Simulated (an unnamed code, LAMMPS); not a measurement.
## Liquid mixture of hexane and H2O at 300 K (232 atoms): cost and accuracy of settings

Aim: see how far forces, energy, pressure and gap of liquid mixture of hexane and H2O at 300 K (232 atoms) move when the settings change, and what each change costs. A setting counts as converged where the r.m.s. difference of forces stays under 1 % of the r.m.s. force.

Program: the unnamed code. Level of theory: Kohn-Sham DFT, PBE+D4, PAW (set soft_2), plane waves. Results are calculated unless marked as measured.

## (1) The starting structure

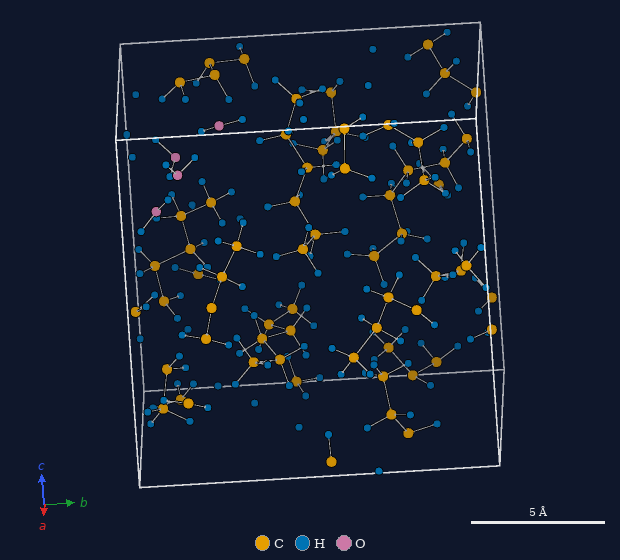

Start, viewed slightly off an axis; carbon orange, hydrogen blue, oxygen pink. Bonds to atoms that aren't drawn are left out. Some periodic images of atoms are drawn too.

The cell holds 232 atoms: 66 C, 162 H and 4 O. Cell: a = 13.582 Å, b = 13.582 Å, c = 13.582 Å, α = 90.0°, β = 90.0°, γ = 90.0°. 11 hexane, 4 H2O placed at random, at 0.676 g/cm³; overlaps pushed apart, then 10 ps at 450 K with MMFF94 bonds, angles, torsions, charges and radii (Halgren, J. Comput. Chem. 17, 490 (1996)) in harmonic and 12-6 forms; SPC/E water (Berendsen, Grigera and Straatsma, J. Phys. Chem. 91, 6269 (1987)). Snapshot after 20 ps at 300 K and fixed volume.

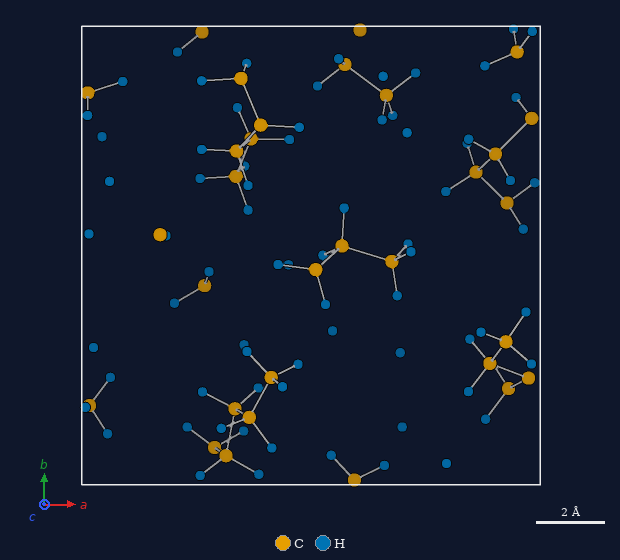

A slice 6 Å thick through the middle of the cell. Bonds to atoms that aren't drawn are left out.

Limits known from the start: The network of contacts between molecules at the start is that of the classical potential that made the cell, and needn't be the one that DFT or experiment would give. The density was typed from a rule of thumb and may lie off the real one at this temperature. Only the Γ point is sampled in the main run, in a cell whose shortest periodic width is 14 Å.

## (2) The classical run that made the cell

A classical potential supplies the starting structure, since it reaches far longer times than DFT.

This step: classical MD, MMFF94 bonds, angles, torsions, charges and radii (Halgren, J. Comput. Chem. 17, 490 (1996)) in harmonic and 12-6 forms; SPC/E water (Berendsen, Grigera and Straatsma, J. Phys. Chem. 91, 6269 (1987)) (LAMMPS 22 Jul 2025 - Update 4).

Input file in.lmp:

```
# liquid mixture of hexane and H2O
units real
atom_style full
boundary p p p
bond_style harmonic
angle_style harmonic
dihedral_style opls
improper_style harmonic
special_bonds lj 0 0 0.5 coul 0 0 0.75
read_data data.lmp
neigh_modify delay 0 every 1 check yes one 4000
comm_modify cutoff 12.0
timestep 0.5
thermo_style custom step time temp pe press density
thermo_modify norm yes
# push overlapping molecules apart
pair_style soft 2.6
pair_coeff * * 0.0
variable a equal ramp(1,60)
fix ad all adapt 1 pair soft a * * v_a
velocity all create 450 264140 mom yes dist gaussian
fix lim all nve/limit 0.03
fix lan all langevin 450 450 50 264141 zero yes
thermo 1000
run 3000 post no
unfix ad
pair_style lj/cut/coul/long 9.0
pair_modify mix arithmetic tail yes
pair_coeff 1 1 0.0678 3.3680   # C
pair_coeff 2 2 0.0216 2.5400   # H
pair_coeff 3 3 0.1553 3.1660   # O
pair_coeff 4 4 0.0000 1.0000   # H
kspace_style pppm 1.0e-4
thermo 100
# [... 17 lines left out ...]
compute msd all msd com yes
thermo 5000
fix md all nvt temp 300 300 100
run 20000 post no
print "== T300: mean square displacement over the hold $(c_msd[4]:%.2f) A^2"
unfix md
uncompute msd
write_dump all custom T300.dump id type xs ys zs modify sort id
```

Launch:

```console
$ lmp -in in.lmp -log none -nocite
```

Numbers of over 12 decimals in the logs are rounded to 6 here.

Log:

```text
LAMMPS (22 Jul 2025 - Update 4)
Reading data file ...
  orthogonal box = (0 0 0) to (13.5822 13.5822 13.5822)
  232 atoms
  orthogonal box = (0 0 0) to (13.5822 13.5822 13.5822)
  217 bonds
  400 angles
  495 dihedrals
   Step          Time           Temp          PotEng         Press         Density
         0   0              450           -0.16715366    -2590.17        0.67599974
      1000   500            412.10673      1.1986986      10971.772      0.67599974
      2000   1000           427.64364      1.0311715      22075.781      0.67599974
      3000   1500           389.39248      1.1996819      13727.756      0.67599974
PPPM initialization ...
  G vector (1/distance) = 0.24877316
  grid = 5 5 5
  estimated relative force accuracy = 3.5450226e-05
   Step          Time           Temp          PotEng         Press         Density
[... 14 lines left out ...]
   Step          Time           Temp          PotEng         Press         Density
      2000   1000           456.62032      0.28491926    -2723.081       0.67599974
      2500   1500           449.65019      0.33429089     6679.629       0.67599974
[... 4 lines left out ...]
   Step          Time           Temp          PotEng         Press         Density
[... 4 lines left out ...]
   Step          Time           Temp          PotEng         Press         Density
[... 2 lines left out ...]
     25000   24000          302.90787     -0.080941518    2949.9897      0.67599974
     30000   29000          289.8952      -0.14448378    -1081.382       0.67599974
     35000   34000          291.92937     -0.031801775    6663.0855      0.67599974
     37000   36000          299.25312     -0.13417311     689.18441      0.67599974
== T300: mean square displacement over the hold 33.70 A^2
```

The input also reads data.lmp (atoms, bonds and types; not printed here).

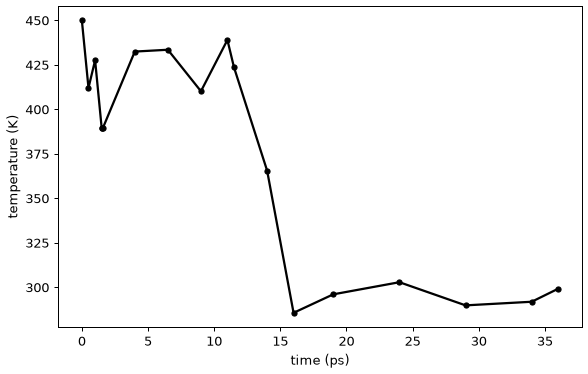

Temperature, plotted against time.

## (3) Plane-wave single point

This run is the reference for what follows, at a cutoff of 420 eV.

Input file input.yaml:

```yaml
crystal:
  lattice:
    - [13.5822, 0.0, 0.0]
    - [0.0, 13.5822, 0.0]
    - [0.0, 0.0, 13.5822]
  atoms:
    - { symbol: C, position: [0.71082, 0.33027, 0.26015] }
    - { symbol: C, position: [0.62825, 0.40085, 0.24038] }
    - { symbol: C, position: [0.52872, 0.35286, 0.27616] }
    - { symbol: C, position: [0.44382, 0.43055, 0.2714] }
    - { symbol: C, position: [0.35028, 0.36904, 0.26668] }
    - { symbol: C, position: [0.26785, 0.43425, 0.28432] }
    - { symbol: H, position: [0.78305, 0.37094, 0.26946] }
    - { symbol: H, position: [0.71534, 0.27569, 0.2015] }
    - { symbol: H, position: [0.69452, 0.28791, 0.32804] }
    - { symbol: H, position: [0.63776, 0.47111, 0.2771] }
    - { symbol: H, position: [0.62505, 0.42198, 0.16324] }
    - { symbol: H, position: [0.54692, 0.33557, 0.34898] }
    - { symbol: H, position: [0.51065, 0.28697, 0.23314] }
    - { symbol: H, position: [0.45072, 0.47966, 0.33518] }
    - { symbol: H, position: [0.45306, 0.46864, 0.2003] }
    - { symbol: H, position: [0.35384, 0.30515, 0.31702] }
    - { symbol: H, position: [0.3462, 0.3353, 0.19566] }
    - { symbol: H, position: [0.26915, 0.49003, 0.23296] }
    - { symbol: H, position: [0.27742, 0.46469, 0.35365] }
    - { symbol: H, position: [0.20192, 0.39595, 0.28043] }
    - { symbol: C, position: [0.17066, 0.54537, 0.70843] }
    - { symbol: C, position: [0.06957, 0.58219, 0.731] }
    - { symbol: C, position: [0.04539, 0.57583, 0.83775] }
    - { symbol: C, position: [0.94481, 0.6263, 0.86413] }
    - { symbol: C, position: [0.93328, 0.63212, 0.9758] }
    - { symbol: C, position: [0.90165, 0.5324, 0.01339] }
    - { symbol: H, position: [0.18351, 0.54302, 0.62811] }
    - { symbol: H, position: [0.17605, 0.46437, 0.7334] }
    - { symbol: H, position: [0.22899, 0.58902, 0.7499] }
    - { symbol: H, position: [0.06033, 0.66166, 0.70651] }
    - { symbol: H, position: [0.01542, 0.54707, 0.68958] }
    - { symbol: H, position: [0.10553, 0.60351, 0.88418] }
    [... 194 atom lines left out ...]
    - { symbol: O, position: [0.89225, 0.1609, 0.85951] }
    - { symbol: H, position: [0.85179, 0.21045, 0.89596] }
    - { symbol: H, position: [0.94249, 0.13204, 0.90494] }
    - { symbol: O, position: [0.59588, 0.14925, 0.82938] }
    - { symbol: H, position: [0.5825, 0.09758, 0.88009] }
    - { symbol: H, position: [0.65706, 0.13194, 0.79226] }
kpoints:
  mp_grid: { grid: [1, 1, 1] }
hamiltonian:
  xc: pbe
  dispersion: d4
scf:
  occupations: { method: fixed }
output:
  forces: true
  stress: true
  populations: true
  dos:
    method: { smearing: { sigma: 0.1 } }
    de: 0.1
    projected: { site_lists: { C: [C], H: [H], O: [O] } }
  eigenvalues: true
  write_density: true
  write_potential: true
  volumetric_format: npy
```

Launch:

```console
$ dft run input.yaml --threads 8 --pin off --max-ram 15872MiB --backend cpu --events-out ev --progress --plain --runs-dir out
```

Log:

```text
Engine: dft, x86_64-unknown-linux-gnu
Pseudopotentials: kind: paw
Pseudopotential: C, paw, valence charge 4, recommended cutoff 420 eV (normal), C.paw
Pseudopotential: H, paw, valence charge 1, recommended cutoff 420 eV (normal), H.paw
Pseudopotential: O, paw, valence charge 6, recommended cutoff 420 eV (normal), O.paw
[... 5 lines on functional and potentials left out ...]
Crystal: 232 atoms, lattice volume = 2505.592 Å³
Basis set: ecut = 420 eV, 49029 PW (Γ), exchange–correlation on 192×192×192 points (8 copies of the dense FFT grid, shifted against one another)
Bands: 457, of which v1, the nominal top of the filled ones, is band 225 counted from 1 (224 counted from 0)
Symmetry: 1 space group operations
Space group: P1 (ITA 1), of the structure as read, at distance tolerance 1.4e-4 Å
k-points: 1
[... 7 lines on functional and potentials left out ...]
Initial density: superposition of atomic densities (neutral atoms: chi_scale 0, normalization atom), corrected by the library's trained network
Initial wavefunctions: pseudopotential atomic-orbital guess
Functional: x = pbe(κ = 0.804, μ = 0.219515), c = pbe(β = 0.066725)
SCF iter   1: F=—  HF=-21445.837879 eV  |F-HF|=—  |Δ(HF+E_count)|=         —  Δρ=3.13e-3  dr2=4.50e-1  ethr=1.77e-3  ⟨swp⟩=5.0  Hψ=1593  notcnv=0  defer=230
preconditioner: auto → Resta (q_TF=auto, 2.049 Å⁻¹)  ε∞=2.1  [insulator: Δε(μ)=4.990 eV  Ē_g=15.339 eV  n_scr=364 (ndim 8)  ℏωp=15.7 eV  f_vac=0.284  ε∞_Penn≈2.1]
SCF iter   2: F=—  HF=-21445.802239 eV  |F-HF|=—  |Δ(HF+E_count)|=   3.56e-2  Δρ=1.69e-3  dr2=1.17e-1  ethr=9.99e-5  ⟨swp⟩=2.0  Hψ=529  notcnv=0  defer=229
SCF iter   3: F=—  HF=-21445.821695 eV  |F-HF|=—  |Δ(HF+E_count)|=   1.95e-2  Δρ=6.72e-4  dr2=1.61e-2  ethr=2.59e-5  ⟨swp⟩=3.0  Hψ=463  notcnv=0  defer=230
SCF iter   4: F=—  HF=-21445.821031 eV  |F-HF|=—  |Δ(HF+E_count)|=   6.64e-4  Δρ=3.48e-4  dr2=2.81e-3  ethr=3.57e-6  ⟨swp⟩=3.0  Hψ=755  notcnv=0  defer=229
SCF iter   5: F=—  HF=-21445.820493 eV  |F-HF|=—  |Δ(HF+E_count)|=   5.38e-4  Δρ=1.26e-4  dr2=3.85e-4  ethr=6.25e-7  ⟨swp⟩=3.0  Hψ=533  notcnv=0  defer=230
SCF iter   6: F=—  HF=-21445.820377 eV  |F-HF|=—  |Δ(HF+E_count)|=   1.17e-4  Δρ=2.76e-5  dr2=2.58e-5  ethr=8.54e-8  ⟨swp⟩=3.0  Hψ=489  notcnv=0  defer=230
SCF iter   7: F=—  HF=-21445.820670 eV  |F-HF|=—  |Δ(HF+E_count)|=   2.93e-4  Δρ=1.17e-5  dr2=3.08e-6  ethr=5.74e-9  ⟨swp⟩=2.0  Hψ=456  notcnv=0  defer=229
SCF iter   8: F=—  HF=-21445.820670 eV  |F-HF|=—  |Δ(HF+E_count)|=   4.08e-7  Δρ=5.40e-6  dr2=6.33e-7  ethr=6.84e-10  ⟨swp⟩=3.0  Hψ=501  notcnv=0  defer=230
SCF iter   9: F=-21445.820670 eV  HF=-21445.820670 eV  |F-HF|=2.00e-8  |Δ(HF+E_count)|=   9.72e-9  Δρ=1.50e-6  dr2=5.87e-8  ethr=2.22e-11  ⟨swp⟩=20.0  Hψ=4620  notcnv=0
SCF 1 converged in 9 iterations: F = -21445.820670 eV  dr2 = 5.87e-8
  greatest PAW one-centre occupation: 0.865 electrons in one spin orbital (limit 2), on the O atom at site 229 (counted from 0), in its partial waves of l = 0
WARN: The input density's exchange-correlation potential varies sharply where the density is thin. Do not read a vacuum level from v_tot or v_xc, or from such a field of the output density. On a cell that repeats whose density bears no net charge and no dipole along the vacuum's axis use v_es (v_loc + v_h of the components); [...]
SCF converged after 9 iterations
Free energy (F): -21445.820670 eV
Harris-Foulkes:  -21445.820670 eV  (|F-HF|=2.00e-8)
Internal energy: -21445.820670 eV  (E = F + TS)
E sigma→0 (E₀):  -21445.820670 eV
Fermi energy:    -2.974614 eV
--- Per-component energies (eV) ---
  E_band       = -3600.711541
  E_kinetic    = 9055.734338
  E_local      = -29286.861261  (includes V_loc(G=0)·N_el)
  E_nonlocal   = 2261.291311
  E_hartree    = 10658.049822
  E_xc         = -4961.685811
  E_vxc        = -6228.745214  (∫ρ·V_xc dr)
  E_paw        = -7290.616716  (= ΣΔE_a)
  E_vpaw       = -718.019481  (= ΣTr[D̂ρ^β])
  E_aug_tail   = -0.215155  (compensation charges beyond the density's cutoff)
  E_ewald      = -1873.590095
  E_disp       = -7.927104  (pairwise vdW)
  E_smearing   = -0.000000  (= −TS)
  E_closure    = -0.000000  (closes the sum)
  Σ components = -21445.820670   (vs F -21445.820670, Δ=0.00e0)
--- Forces (eV/Å), atoms counted from 1 ---
  atom   1  C      1.13622788     0.34416452     0.51143042
  atom   2  C     -1.20141955    -0.67692551     0.06698359
  atom   3  C      0.91787247     2.68332541    -2.02185963
  atom   4  C      1.33585059    -2.47589831    -0.55243371
  atom   5  C      1.37077438    -0.27605940     0.59323681
  atom   6  C     -0.26007386    -0.90772202     0.28110633
  atom   7  H     -0.67637566    -0.74435751    -0.20197105
  atom   8  H      0.32694599    -0.04434387    -0.20279274
  atom   9  H      0.35707564     0.28942926    -0.09395741
  atom  10  H      0.05853851     0.32171880     0.58878811
  atom  11  H     -0.10632435    -0.11039193    -0.55754094
  atom  12  H     -0.17062944    -0.84872545     1.88865091
  atom  13  H      0.05424598    -0.03443849     0.03833682
  atom  14  H     -0.28939679     0.16166909    -0.16181741
[...]
atom 231  H      0.46403971     0.63312771    -1.24474547
  atom 232  H     -0.72297881    -0.52438295     0.21703049
  max |Σ_I F_I| component: 8.41e-5 eV/Å
--- Stress (GPa, compression-positive) ---
        2.116528      -0.552154      -0.399581
       -0.552154       1.383847      -0.264328
       -0.399581      -0.264328       2.647345
  P = ⅓ Tr σ = 2.0492 GPa (20.492 kbar)
--- Band table (eV) ---
  k-point 0: bands = ["-21.6649", "-21.4177", "-21.0651", "-20.6620", [... 441 levels ...], "10.1364", "10.1430", "10.1731", "10.1865", "10.2216", "10.2304", "10.2811", "10.3268", "10.3391", "10.3552", "10.3839", "10.4098"]
--- Löwdin populations: 232 sites ---
  site symbol       q [e]
     0      C      4.4353
     1      C      4.2682
     2      C      4.2755
[...]
231      H      0.6024
  spilling = 0.012816 (of n_electrons = 450.000000)
```

It took 18 s on 8 threads of Intel Xeon Platinum 8488C (Sapphire Rapids), shared host; peak memory 3.5 GiB.

The program notes that the exchange-correlation potential is rough where the density is thin.

The run gave:

```yaml
free_energy: -21445.8207 eV
free_energy_per_atom: -92.4389 eV/atom
scf_cycles: 9
pressure: 2.049 GPa
r_m_s_force_component: 0.8918 eV/Å
longest_force: 4.032 eV/Å
fermi_energy: -2.975 eV
spacing_of_highest_filled_and_lowest_empty_level: 5.197 eV
spilling_of_the_projection: 0.01282
```

The r.m.s. force component of 0.89 eV/Å and the pressure of 2.0 GPa set the scale for the differences below.

[end of part 1 of 4]

[Logs are printed without paths, hosts, clocks, repeated set-up lines and the standing remarks that a program may print on its own settings, such as how far it seeks lower states.]

[Hosts, paths, dates, database ids (printed as entryN), source tags and the programs' standing remarks are cut or masked in the printed files.]

[The MMFF94 radii named for the starting cell were scaled by 0.96; in molecules described by MMFF94, hydrogen bound to N, O or S took a small fixed 12-6 site in their place.]
